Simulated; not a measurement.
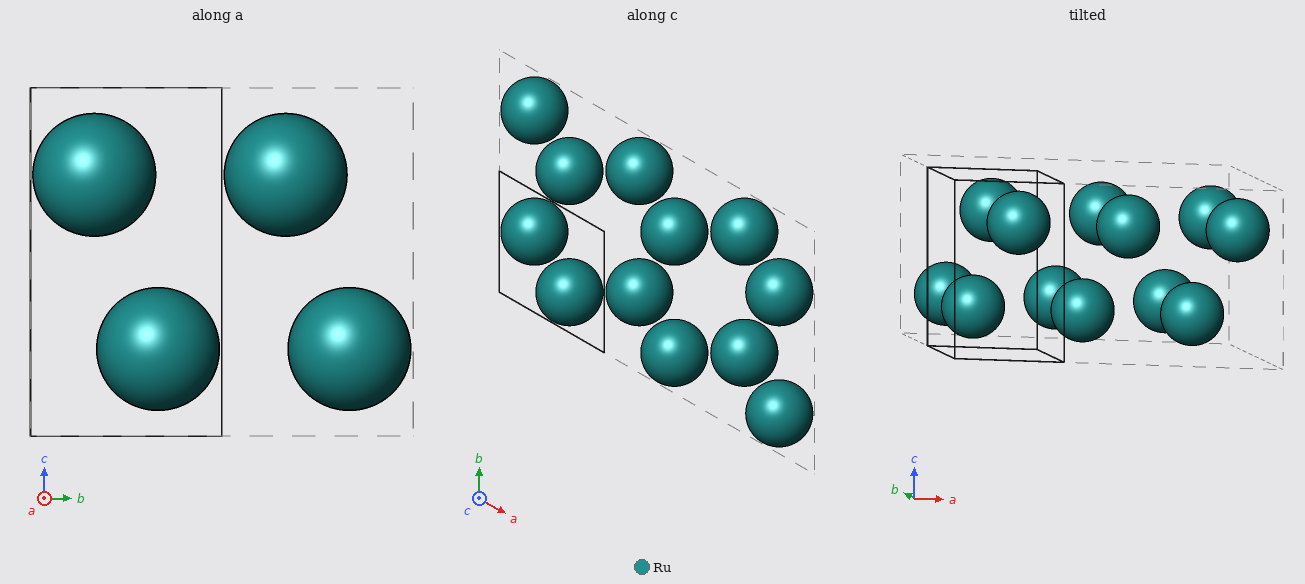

We look at a spheres-only model of the crystal along the a axis, along the c axis and slightly off an axis. Solid lines give the conventional unit cell, repeated here 3×2×1 times. Cell: a = 2.804 Å, b = 2.804 Å, c = 4.419 Å, α = 90.00°, β = 90.00°, γ = 120.00°.

- The element is ruthenium.
- It takes space group P6_3/mmc (No. 194) on a primitive hexagonal lattice.
- The prototype is hexagonal close-packed (Mg type).
- The cell holds two atoms.
- The neighbours of Ru are twelve Ru in an anticuboctahedral arrangement at about 2.7 to 2.8 Å.

Its origin is a structure listed in the Materials Project. Earlier steps of the study may have refined or changed the cell and positions. The program was used for an electronic-structure calculation on it.

At this level of theory the cell isn't at rest (stretched, at -32 GPa), so its distances can differ from those at equilibrium, the more so the softer the solid.

The PBEsol single point behind this (2 atoms in its input) took 2.8 s of wall time on one thread (processor not recorded). Launch command: `dft run input.yaml --threads 1 --pin off --max-ram 1331MiB --backend cpu --events-out ev --progress --plain --runs-dir out`. The program was a development build.
